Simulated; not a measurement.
# TiRh (Pm-3m): a soft mode frozen in

Which phase does TiRh (Pm-3m) fall into along its unstable mode, and how much energy does it gain?

Main program and level: unnamed code; DFT PBEsol, scalar-relativistic, plane waves, PAW; PAW set soft_1.

**1. Starting point**

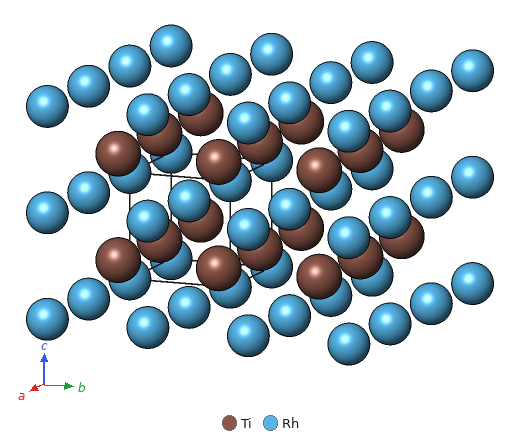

The starting structure, seen slightly off an axis (titanium brown, rhodium blue). 3×3×2 cells are drawn. Some periodic images of atoms are drawn too.

**2. Response at finite wavevector**

The cell comes from relaxations at this level that are not shown. Stability and thermal properties need the whole zone. Linear response on a 4×4×4 q mesh gives force constants as far as a supercell of that size would.

Contents of input.yaml:

```yaml
crystal:
  lattice:
    - [3.070674756, 0.0, 0.0]
    - [0.0, 3.070674756, 0.0]
    - [0.0, 0.0, 3.070674756]
  atoms:
    - { symbol: Ti, position: [0.5, 0.5, 0.5] }
    - { symbol: Rh, position: [0.0, 0.0, 0.0] }
kpoints:
  mp_grid: { grid: [16, 16, 16] }
hamiltonian:
  xc: pbesol
  pseudopotentials: { kind: paw, paw: { folder: soft_1 }, xc_functional: pbe }
scf:
  occupations: { method: methfessel_paxton, width: 0.2 }
output:
  eigenvalues: true
phonons:
  method: dfpt
  qmesh: [4, 4, 4]
  temperatures: { t_max: 1000, t_step: 50 }
  qpath:
    path:
      - [[0.0, 0.0, 0.0], [0.0, 0.5, 0.0], [0.5, 0.5, 0.0], [0.0, 0.0, 0.0], [0.5, 0.5, 0.5], [0.0, 0.5, 0.0]]
      - [[0.5, 0.5, 0.5], [0.5, 0.5, 0.0]]
    npoints: 10
```

Started as:

```
$ dft run input.yaml --threads 4 --pin off --max-ram 10240MiB --backend cpu --events-out ev --progress --plain --runs-dir out
```

Numbers of over 12 decimals in the logs are rounded to 6 here.

The program printed:

```text
Engine: dft, x86_64-unknown-linux-gnu
Pseudopotentials: kind: paw
Pseudopotential: Ti, paw, valence charge 12, recommended cutoff 420 eV (normal), soft_1/Ti.paw
Pseudopotential: Rh, paw, valence charge 17, recommended cutoff 420 eV (normal), soft_1/Rh.paw
Functional definition: PBEsol
  exchange = pbesol_x
  correlation = pbesol_c
Crystal: 2 atoms, lattice volume = 28.954 Å³
Basis set: ecut = 420 eV, 587 PW (Γ), exchange–correlation on 48×48×48 points (8 copies of the dense FFT grid, shifted against one another)
Bands: 19, of which v1, the nominal top of the filled ones, is band 15 counted from 1 (14 counted from 0)
Symmetry: 48 space group operations
k-points: 165 of 4096
Non-local potential: Ti, projectors of the file, l = 0: 3, l = 1: 2, l = 2: 3, l = 3: 1
Non-local potential: Rh, projectors of the file, l = 0: 3, l = 1: 2, l = 2: 2, l = 3: 1
PAW form: soft (Blöchl's): semilocal exchange-correlation on the pseudo side does not see the compensation charge
PAW frozen core: Ti, regenerated for the run's functional, and the local potential with it (the file was generated under x = pbe(κ = 0.804, μ = 0.219515), c = pbe(β = 0.066725))
PAW frozen core: Rh, regenerated for the run's functional, and the local potential with it (the file was generated under x = pbe(κ = 0.804, μ = 0.219515), c = pbe(β = 0.066725))
PAW one-centre angular grid: Ti, 590 points (default); XC on 64 Gauss nodes
PAW one-centre angular grid: Rh, 590 points (default); XC on 64 Gauss nodes
Initial density: superposition of atomic densities (chi_scale 0.1, normalization cell, long waves kept (reshape's long-wave potential 0.00 eV rms))
Initial wavefunctions: pseudopotential atomic-orbital guess
Functional: x = pbesol(κ = 0.804, μ = 0.123457), c = pbesol(β = 0.046)
SCF iter   1: F=—  HF=-8819.663980 eV  |F-HF|=—  |Δ(HF+E_count)|=         —  Δρ=3.69e-1  dr2=6.38e1  ethr=3.10e-3  ⟨swp⟩=4.4  Hψ=11535  notcnv=0
preconditioner: auto → none  [metal: Δε(μ)=0.014 eV  Ē_g=4.392 eV  σ=0.200 eV  W_gap=0.06  n_scr=6 (ndim 8)  ℏωp=24.9 eV  f_vac=0.000  D(μ)=2.50/eV (n_scr^D=26)  sad-step TF]
SCF iter   2: F=—  HF=-8816.865125 eV  |F-HF|=—  |Δ(HF+E_count)|=    2.80e0  S|Δr|=    0.00e0  Δρ=2.80e-1  dr2=3.80e1  ethr=3.10e-3  ⟨swp⟩=2.0  Hψ=7244  notcnv=0  defer=13
SCF iter   3: F=—  HF=-8814.273741 eV  |F-HF|=—  |Δ(HF+E_count)|=    2.59e0  S|Δr|=    0.00e0  Δρ=5.18e-2  dr2=9.37e-1  ethr=3.10e-3  ⟨swp⟩=2.9  Hψ=6203  notcnv=0  defer=13
SCF iter   4: F=—  HF=-8814.148500 eV  |F-HF|=—  |Δ(HF+E_count)|=   1.25e-1  S|Δr|=    0.00e0  Δρ=1.54e-2  dr2=3.63e-2  ethr=3.10e-3  ⟨swp⟩=2.8  Hψ=6102  notcnv=0
SCF iter   5: F=—  HF=-8814.144192 eV  |F-HF|=—  |Δ(HF+E_count)|=   4.31e-3  S|Δr|=    0.00e0  Δρ=8.13e-3  dr2=1.98e-2  ethr=1.25e-4  ⟨swp⟩=2.0  Hψ=5873  notcnv=0
SCF iter   6: F=—  HF=-8814.141754 eV  |F-HF|=—  |Δ(HF+E_count)|=   2.44e-3  S|Δr|=    0.00e0  Δρ=1.33e-3  dr2=7.88e-4  ethr=6.82e-5  ⟨swp⟩=1.9  Hψ=3916  notcnv=0
SCF iter   7: F=—  HF=-8814.141668 eV  |F-HF|=—  |Δ(HF+E_count)|=   8.56e-5  S|Δr|=    0.00e0  Δρ=2.37e-4  dr2=2.36e-5  ethr=2.72e-6  ⟨swp⟩=1.4  Hψ=3257  notcnv=0
SCF iter   8: F=—  HF=-8814.141671 eV  |F-HF|=—  |Δ(HF+E_count)|=   2.19e-6  S|Δr|=    0.00e0  Δρ=4.81e-5  dr2=3.32e-7  ethr=8.15e-8  ⟨swp⟩=1.6  Hψ=3411  notcnv=0
SCF iter   9: F=—  HF=-8814.141668 eV  |F-HF|=—  |Δ(HF+E_count)|=   2.48e-6  S|Δr|=    0.00e0  Δρ=3.42e-6  dr2=3.10e-9  ethr=1.14e-9  ⟨swp⟩=2.5  Hψ=5032  notcnv=0
SCF iter  10: F=-8814.141668 eV  HF=-8814.141668 eV  |F-HF|=5.46e-12  |Δ(HF+E_count)|=  6.04e-10  S|Δr|=    0.00e0  Δρ=1.84e-7  dr2=5.14e-12  ethr=1.00e-12  ⟨swp⟩=4.0  Hψ=15185  notcnv=0
SCF 1 converged in 10 iterations: F = -8814.141668 eV  dr2 = 5.14e-12
  greatest PAW one-centre occupation: 0.999 electrons in one spin orbital (limit 2), on the Rh atom at site 1 (counted from 0), in its partial waves of l = 0
phonons: the bands overlap, so this run is a metal and interpolates without the dipole-dipole term. If the crystal is really an insulator or semiconductor, its LO-TO splitting is missing
NSCF: frozen V_eff on 165 k-points
NSCF: frozen V_eff on 405 k-points
DFPT response loops at q = (0, 0, 0) (fractional): preconditioner auto → Kerker (q_TF=auto, 2.729 Å⁻¹) (partly filled bands, converged f_vac=0.000); β = 1.00, the filter's whole step (`scf.mixing.beta` (0.50) is not read by the response loops under this deck's `scf.mixing.preconditioner`; to damp them name `kerker` or `kerker_dos`, under which they read `scf.mixing.beta`, and type it under 1.00, their step now; both keys bind the ground state too); Broyden in place of MSR1
NSCF: frozen V_eff on 2592 k-points
DFPT response loops at q = (0, 0, 0.25) (fractional): mixed as the last ones told, above
NSCF: frozen V_eff on 1458 k-points
DFPT response loops at q = (0, 0, -0.5) (fractional): mixed as the last ones told, above
NSCF: frozen V_eff on 4608 k-points
DFPT response loops at q = (0, 0.25, 0.25) (fractional): mixed as the last ones told, above
NSCF: frozen V_eff on 2592 k-points
DFPT response loops at q = (0, 0.25, -0.5) (fractional): mixed as the last ones told, above
NSCF: frozen V_eff on 1458 k-points
DFPT response loops at q = (0, -0.5, -0.5) (fractional): mixed as the last ones told, above
NSCF: frozen V_eff on 4352 k-points
DFPT response loops at q = (0.25, 0.25, 0.25) (fractional): mixed as the last ones told, above
NSCF: frozen V_eff on 4608 k-points
DFPT response loops at q = (0.25, 0.25, -0.5) (fractional): mixed as the last ones told, above
NSCF: frozen V_eff on 2592 k-points
DFPT response loops at q = (0.25, -0.5, -0.5) (fractional): mixed as the last ones told, above
NSCF: frozen V_eff on 810 k-points
DFPT response loops at q = (-0.5, -0.5, -0.5) (fractional): mixed as the last ones told, above
SCF converged after 10 iterations
Stability not checked: this state was not tested for a lower state beside it, because cold or Methfessel-Paxton smearing, or corrected tetrahedra, fill the levels in a way that the test cannot read (fill_not_monotonic; see scf.lower_state_search)
Free energy (F): -8814.141668 eV
Harris-Foulkes:  -8814.141668 eV  (|F-HF|=5.46e-12)
Internal energy: -8814.141357 eV  (E = F + TS)
E sigma→0 (E₀):  -8814.141590 eV
Entropy (-TS):   -0.000311 eV (-0.156 meV/atom)
Fermi energy:    19.154409 eV
--- Per-component energies (eV) ---
  E_band       = -243.751333
  E_kinetic    = 820.497965
  E_local      = -2385.541270  (includes V_loc(G=0)·N_el)
  E_nonlocal   = 361.769674
  E_hartree    = 911.525547
  E_xc         = -317.345768
  E_vxc        = -399.597055  (∫ρ·V_xc dr)
  E_paw        = -4557.714281  (= ΣΔE_a)
  E_vpaw       = -463.931566  (= ΣTr[D̂ρ^β])
  E_aug_tail   = -0.000075  (compensation charges beyond the density's cutoff)
  E_ewald      = -3647.748735
  E_core_change = 0.415585  (= ΣΔE_core)
  E_smearing   = -0.000311  (= −TS)
  E_closure    = 0.000000  (closes the sum)
  Σ components = -8814.141668   (vs F -8814.141668, Δ=0.00e0)
--- Band table (eV; the first three rows and the last of 165) ---
  k-point 0: bands = [... 11 lower, 16.6678, 16.6678, 16.6678, 19.9365, 19.9365, 21.7132, 21.7132, 21.7132]
  k-point 1: bands = [... 11 lower, 16.6544, 16.6544, 16.6893, 19.8727, 19.9598, 21.5820, 21.5820, 21.6787]
  k-point 2: bands = [... 11 lower, 16.6170, 16.6170, 16.7520, 19.6879, 20.0246, 21.2437, 21.2437, 21.5792]
  k-point 164: bands = [... 11 lower, 17.2064, 17.2064, 17.2064, 18.3334, 18.3334, 21.6589, 21.6589, 27.5365]
--- Phonons (Γ-DFPT): 2 representative perturbations + reference (Σ response iterations 6) ---
  ASR residual: 5.642e-5 → 0.000e0 eV/Å²; symmetrization residual: 4.607e-6 eV/Å²
  ASR residual per site (eV/Å²): 4.83e-5 5.64e-5
  Γ frequencies (cm⁻¹): 0.00 0.00 0.00 193.36 193.36 193.36
--- Phonons (arbitrary-q DFPT): 10 irreducible q on the 4×4×4 mesh ---
  q = [0.0000, 0.0000, 0.0000] (star 1, of the zone-centre solve; hermiticity 2.05e-6, symmetrization 9.82e-13): -0.00 -0.00 0.00 193.36 193.36 193.36
  q = [0.0000, 0.0000, 0.2500] (star 6, 4 solved perturbations in 4032 linear systems a pass and spin channel, the states on 1296 of 4096 k-point pairs; hermiticity 2.05e-6, symmetrization 1.71e-12): 64.53 64.53 98.23 183.57 183.57 198.40
  q = [0.0000, 0.0000, -0.5000] (star 3, 4 solved perturbations in 2268 linear systems a pass and spin channel, the states on 729 of 4096 k-point pairs; hermiticity 6.51e-14, symmetrization 1.01e-12): 62.97 62.97 129.36 170.67 170.67 258.80
  q = [0.0000, 0.2500, 0.2500] (star 12, 4 solved perturbations in 7056 linear systems a pass and spin channel, the states on 2304 of 4096 k-point pairs; hermiticity 1.44e-6, symmetrization 1.34e-13): -6.54 71.78 78.96 175.82 206.82 219.56
  q = [0.0000, 0.2500, -0.5000] (star 12, 6 solved perturbations on 1296 of 4096 k-point pairs; hermiticity 1.45e-6, symmetrization 3.47e-14): -43.98 67.22 68.99 172.94 219.73 266.35
  q = [0.0000, -0.5000, -0.5000] (star 3, 4 solved perturbations in 2268 linear systems a pass and spin channel, the states on 729 of 4096 k-point pairs; hermiticity 1.72e-6, symmetrization 1.65e-13): 35.68 35.68 63.32 172.84 251.90 251.90
  q = [0.2500, 0.2500, 0.2500] (star 8, 2 solved perturbations on 2176 of 4096 k-point pairs; hermiticity 9.44e-7, symmetrization 1.11e-13): -98.34 18.89 18.89 206.22 207.23 207.23
  q = [0.2500, 0.2500, -0.5000] (star 12, 4 solved perturbations in 7056 linear systems a pass and spin channel, the states on 2304 of 4096 k-point pairs; hermiticity 1.62e-6, symmetrization 6.98e-13): -47.46 77.60 80.15 199.64 207.21 257.41
  q = [0.2500, -0.5000, -0.5000] (star 6, 4 solved perturbations in 4032 linear systems a pass and spin channel, the states on 1296 of 4096 k-point pairs; hermiticity 2.64e-6, symmetrization 2.32e-13): 51.86 81.20 81.20 198.30 245.13 245.13
  q = [-0.5000, -0.5000, -0.5000] (star 1, 2 solved perturbations on 405 of 4096 k-point pairs; hermiticity 1.12e-13, symmetrization 2.30e-12): 86.99 86.99 86.99 232.59 232.59 232.59
  sum rule: each row above includes the acoustic sum rule's correction from the zone centre's row sums; it moved no ω² by more than (0.52 cm⁻¹)²
  mesh force constants: q→R imaginary residual 2.96e-18; ASR residual 5.642e-5 → 0.000e0 eV/Å²; symmetrization residual 4.441e-15 eV/Å²
  interpolated dispersion: 62 rows × 6 modes
  density of states and harmonic sums: on the 20×20×20 q-mesh, interpolated from the force constants of a 4×4×4 supercell (no non-analytic term)
  largest difference from the sums on the solved wave vectors: F 5.06e-2 eV, S 6.36e-5 and C_V 1.58e-5 eV/K
  zero-point energy: 0.048729 eV/cell   skipped modes (ω ≤ 0): 151, of them read as no rigid motion or as one in doubt: 148 (5.835e-1 modes/cell left out, lowest -98.34 cm⁻¹)   left out of the sums: 9.73e-2 of the cell's modes: C_V's classical limit lies that fraction below 3 k_B per atom; for a crystal, a wire or a layer, F and S can be off by more, and a phonons.interpolated_qmesh denser along its periods is the remedy for the sampling
```

Run time: 5.2 min. Hardware: 4 threads of Intel Xeon 6975P-C (Granite Rapids), shared host; peak memory 3.4 GiB.

Reading the cycles: dr2 is the Hartree energy of the density residual (eV), the measure of convergence; HF is the Harris–Foulkes estimate of the energy, which meets the free energy F at convergence.

Numbers from this step:

- volume per atom: 14.48 Å³
- gap on the k-mesh: 0 eV
- sum-rule residual before enforcement: 5.64e-5 eV/Å²
- lowest frequency on the path: -98.34 cm⁻¹
- point group: m-3m
- highest frequency: 266.7 cm⁻¹
- highest optical zone-centre mode (no LO-TO term): 193.4 cm⁻¹
- lowest optical zone-centre mode: 193.4 cm⁻¹
- lowest mode on the q mesh (acoustic ones at the zone centre apart): -98.34 cm⁻¹

Frequencies (cm⁻¹) solved at each irreducible wavevector; negative means imaginary. Frequencies by wavevector, by row:

```
q in reciprocal lattice units  star  mode 1  mode 2  mode 3  mode 4  mode 5  mode 6
                        0 0 0     1       0       0       0   193.4   193.4   193.4
                     0 0 0.25     6    64.5    64.5    98.2   183.6   183.6   198.4
                     0 0 -0.5     3      63      63   129.4   170.7   170.7   258.8
                  0 0.25 0.25    12    -6.5    71.8      79   175.8   206.8   219.6
                  0 0.25 -0.5    12     -44    67.2      69   172.9   219.7   266.4
                  0 -0.5 -0.5     3    35.7    35.7    63.3   172.8   251.9   251.9
               0.25 0.25 0.25     8   -98.3    18.9    18.9   206.2   207.2   207.2
               0.25 0.25 -0.5    12   -47.5    77.6    80.2   199.6   207.2   257.4
               0.25 -0.5 -0.5     6    51.9    81.2    81.2   198.3   245.1   245.1
               -0.5 -0.5 -0.5     1      87      87      87   232.6   232.6   232.6
```

Interpolated from a 4×4×4 q mesh. Phonon branches along the path, in cm⁻¹:

```
    point  branch 1  branch 2  branch 3  branch 4  branch 5  branch 6
        Γ         0         0         0       193       193       193
        X        63        63       129       171       171       259
        M        36        36        63       173       252       252
        Γ         0         0         0       193       193       193
        R        87        87        87       233       233       233
        X        63        63       129       171       171       259
jump to R        87        87        87       233       233       233
        M        36        36        63       173       252       252
```

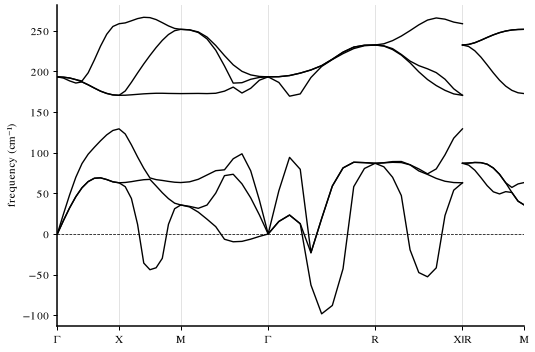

Phonon branches along the path.

Symmetry leaves 10 wavevectors to solve. The lowest mode among them, the acoustic zeros apart, lies at q = (0.25, 0.25, 0.25) and is imaginary, 98.3i cm⁻¹, so the energy falls along it.

**3. The mode frozen in, largest atomic shift 0 Å**

The mode followed lies at q = (0.25, 0.25, 0.25) with frequency 98.3i cm⁻¹, the softest among the wavevectors solved. At small amplitude the distorted cell has space group no. 166 by a symmetry search on the positions. The undistorted cell that holds it gives the zero of energy on the same k mesh.

System of this step: TiRh. Symmetry: Pm-3m, No. 221, cubic system. The conventional cell has a = 3.071 Å, b = 3.071 Å, c = 3.071 Å, α = 90.00°, β = 90.00°, γ = 90.00°. Ti has 8 Rh at 2.66 Å nearest. Nearest to Rh lie 8 Ti at 2.66 Å. Farther neighbours are not listed.

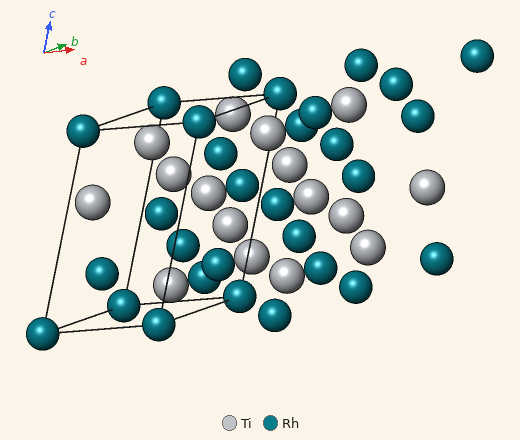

The cell of this step (titanium light grey, rhodium blue). 2×2×1 cells are drawn. Some periodic images of atoms are drawn too.

Contents of input.yaml:

```yaml
crystal:
  lattice:
    - [-3.070674756, 0.0, 3.070674756]
    - [-3.070674756, 3.070674756, 0.0]
    - [-6.1413495119, -3.070674756, -3.070674756]
  atoms:
    - { symbol: Ti, position: [0.875, 0.875, 0.375] }
    - { symbol: Ti, position: [0.625, 0.625, 0.125] }
    - { symbol: Ti, position: [0.375, 0.375, 0.875] }
    - { symbol: Ti, position: [0.125, 0.125, 0.625] }
    - { symbol: Rh, position: [0.75, 0.75, 0.75] }
    - { symbol: Rh, position: [0.5, 0.5, 0.5] }
    - { symbol: Rh, position: [0.25, 0.25, 0.25] }
    - { symbol: Rh, position: [0.0, 1.0, 1.0] }
kpoints:
  mp_grid: { grid: [10, 10, 10] }
hamiltonian:
  xc: pbesol
  pseudopotentials: { kind: paw, paw: { folder: soft_1 }, xc_functional: pbe }
scf:
  occupations: { method: methfessel_paxton, width: 0.2 }
output:
  forces: true
  stress: true
  eigenvalues: true
```

The program printed:

```text
[...]
Crystal: 8 atoms, lattice volume = 115.814 Å³
Basis set: ecut = 420 eV, 2297 PW (Γ), exchange–correlation on 60×60×108 points (8 copies of the dense FFT grid, shifted against one another)
Bands: 70, of which v1, the nominal top of the filled ones, is band 58 counted from 1 (57 counted from 0)
Symmetry: 48 space group operations
[...]
k-points: 116 of 1000
[...]
k-point 0: bands = [... 54 lower, 17.2066, 17.2066, 18.3355, 18.3355, 19.9046, 19.9046, 19.9046, 19.9046, ... 8 higher]
  k-point 1: bands = [... 54 lower, 17.1634, 17.1919, 18.3851, 18.3851, 19.8295, 19.8295, 19.9055, 19.9055, ... 8 higher]
  k-point 2: bands = [... 54 lower, 17.0508, 17.1420, 18.5154, 18.5154, 19.6889, 19.6889, 19.8683, 19.8683, ... 8 higher]
  k-point 115: bands = [... 54 lower, 17.2681, 17.2681, 19.1239, 19.1239, 19.3851, 19.3851, 19.3875, 19.3875, ... 8 higher]
[key lines of the parts left out:]
SCF converged after 10 iterations
Free energy (F): -35256.563415 eV
Fermi energy:    19.155636 eV
P = ⅓ Tr σ = 0.0114 GPa (0.114 kbar)
```

Wall time 7.9 s (4 threads); peak memory 1 GiB.

This step gave:

| Quantity | Value |
| --- | --- |
| pressure | 0.01142 GPa |
| energy from the undistorted cell | 0 meV/atom |

The run ends at a pressure of 0.01 GPa.

**4. The mode frozen in, largest atomic shift 0.08 Å**

The atoms are moved along the unstable eigenvector, the largest shift by 0.08 Å, with the cell fixed.

input.yaml, the sections that differ from step 3:

```yaml
crystal:
  lattice:
    - [-3.070674756, 0.0, 3.070674756]
    - [-3.070674756, 3.070674756, 0.0]
    - [-6.1413495119, -3.070674756, -3.070674756]
  atoms:
    - { symbol: Ti, position: [0.878760413, 0.878760413, 0.3637187609] }
    - { symbol: Ti, position: [0.625, 0.625, 0.125] }
    - { symbol: Ti, position: [0.371239587, 0.371239587, 0.8862812391] }
    - { symbol: Ti, position: [0.125, 0.125, 0.625] }
    - { symbol: Rh, position: [0.753488897, 0.753488897, 0.739533309] }
    - { symbol: Rh, position: [0.496511103, 0.496511103, 0.510466691] }
    - { symbol: Rh, position: [0.246511103, 0.246511103, 0.260466691] }
    - { symbol: Rh, position: [0.003488897, 1.003488897, 0.989533309] }
# kpoints, hamiltonian, scf, output: as in step 3
```

The program printed:

```text
[...]
Crystal: 8 atoms, lattice volume = 115.814 Å³
Basis set: ecut = 420 eV, 2297 PW (Γ), exchange–correlation on 60×60×108 points (8 copies of the dense FFT grid, shifted against one another)
Bands: 70, of which v1, the nominal top of the filled ones, is band 58 counted from 1 (57 counted from 0)
Symmetry: 12 space group operations
[...]
k-points: 116 of 1000
[...]
k-point 0: bands = [... 54 lower, 17.2253, 17.2714, 18.2942, 18.2942, 19.8284, 19.8284, 19.8623, 19.8623, ... 8 higher]
  k-point 1: bands = [... 54 lower, 17.1791, 17.2649, 18.3457, 18.3457, 19.7654, 19.7654, 19.8657, 19.8657, ... 8 higher]
  k-point 2: bands = [... 54 lower, 17.0607, 17.2421, 18.4783, 18.4783, 19.6389, 19.6389, 19.8370, 19.8370, ... 8 higher]
  k-point 115: bands = [... 54 lower, 17.2139, 17.3182, 19.0168, 19.1902, 19.2235, 19.2553, 19.5145, 19.5825, ... 8 higher]
[key lines of the parts left out:]
SCF converged after 10 iterations
Free energy (F): -35256.591395 eV
Fermi energy:    19.103590 eV
P = ⅓ Tr σ = -0.0437 GPa (-0.437 kbar)
```

It took 9 s on 4 threads; peak memory 1 GiB; 34 s of CPU time.

This step gave:

```
pressure                         : -0.04368 GPa
energy from the undistorted cell : -3.51 meV/atom
```

The energy, extrapolated to zero smearing, is -3.51 meV/atom against the undistorted cell.

The run ends at a pressure of -0.04 GPa, with forces up to 0.23 eV/Å.

(Part 1 of 3 ends here.)

[Logs are printed without paths, hosts, clocks, repeated set-up lines and the standing remarks that a program may print on its own settings, such as how far it seeks lower states.]

[Hosts, paths, dates, database ids (printed as entryN), source tags and the programs' standing remarks are cut or masked in the printed files.]
